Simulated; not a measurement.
The calculation's input:

```
crystal:
  lattice:
    - [4.7022030517, 0.0, 0.0]
    - [-2.3511015259, 4.0722272965, 0.0]
    - [0.0, 0.0, 5.309727686]
  atoms:
    - { symbol: Si, position: [0.4705729289, 0.0, 0.3333333333] }
    - { symbol: Si, position: [0.0, 0.4705729289, 0.6666666667] }
    - { symbol: Si, position: [0.5294270711, 0.5294270711, 0.0] }
    - { symbol: O, position: [0.4126348346, 0.2666388283, 0.2142498562] }
    - { symbol: O, position: [0.7333611717, 0.1459960063, 0.5475831895] }
    - { symbol: O, position: [0.8540039937, 0.5873651654, 0.8809165228] }
    - { symbol: O, position: [0.2666388283, 0.4126348346, 0.7857501438] }
    - { symbol: O, position: [0.1459960063, 0.7333611717, 0.4524168105] }
    - { symbol: O, position: [0.5873651654, 0.8540039937, 0.1190834772] }
basis:
  ecutwfc: 520.0
kpoints:
  mp_grid: { grid: [6, 6, 6] }
hamiltonian:
  xc: pbesol
  pseudopotentials: { kind: paw, paw: { folder: soft_1 } }
scf:
  occupations: { method: gaussian, width: 0.05 }
output:
  forces: true
  stress: true
  eigenvalues: true
  write_density: true
  write_potential: true
  elf: true
  volumetric_format: npy
```

Launched as:

```sh
dft run input.yaml --threads 2 --pin off --max-ram 4096MiB --backend cpu --events-out ev --progress --plain --runs-dir out
```

Below, planes, directions and counts refer to the conventional cell (a = 4.70 Å, b = 4.70 Å, c = 5.31 Å, α = 90.00°, β = 90.00°, γ = 120.00°).

Space group P3₁21; a point of a scan over the structure, not its minimum; not relaxed (largest force 1.8 eV/Å); computed pressure about 31 GPa in this cell; PAW files of the earlier set (soft_1).

These are results of DFT PBEsol, scalar-relativistic, plane waves, PAW, not measurements.

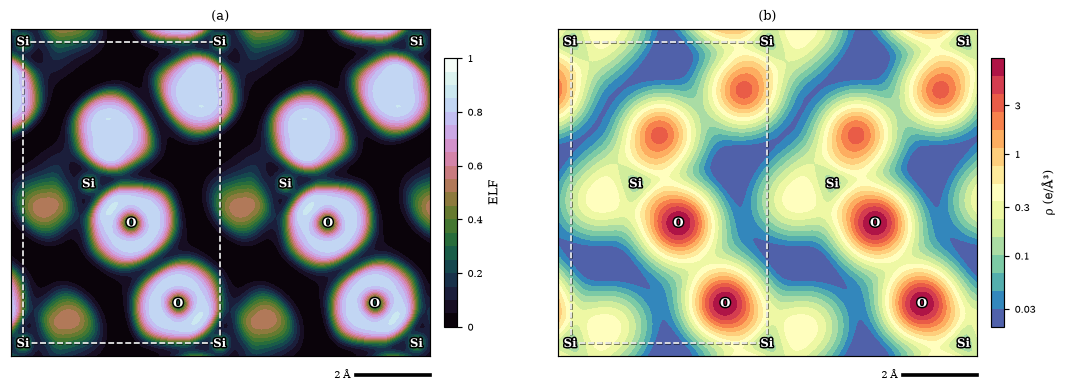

SiO$_{2}$. (a) ELF; (b) valence charge density (pseudo) on the (110) plane of the conventional cell.

The density is the valence pseudo-density of a PAW calculation; it isn't the true density close to the nuclei.

Read the bonding off the picture.

Answer. The plane passes through Si and O nuclei.
Atoms just off the plane (O, 0.5 Å away) can leave unmarked features too.
Si–O (1.56 Å): ρ is about 1.4 e/Å³ halfway; the ELF peaks at about 0.85 between the atoms; a short, strongly polar bond.
Between the atoms the lowest density in this plane is 0.01 e/Å³.
The ELF also peaks beside O, away from the bonds: lone-pair regions.

Does the calculation give a band gap?

Answer. It is gapped, with a Kohn–Sham gap of 6.5 eV on the k-point mesh (the band edges may lie off the mesh, which would make the gap smaller).

Cost: the PBEsol single point behind this (9 atoms in its input) took 19 s on 2 threads of Arm Neoverse N1, with a peak memory of 0.4 GiB. The host was shared, and the program was a development build.
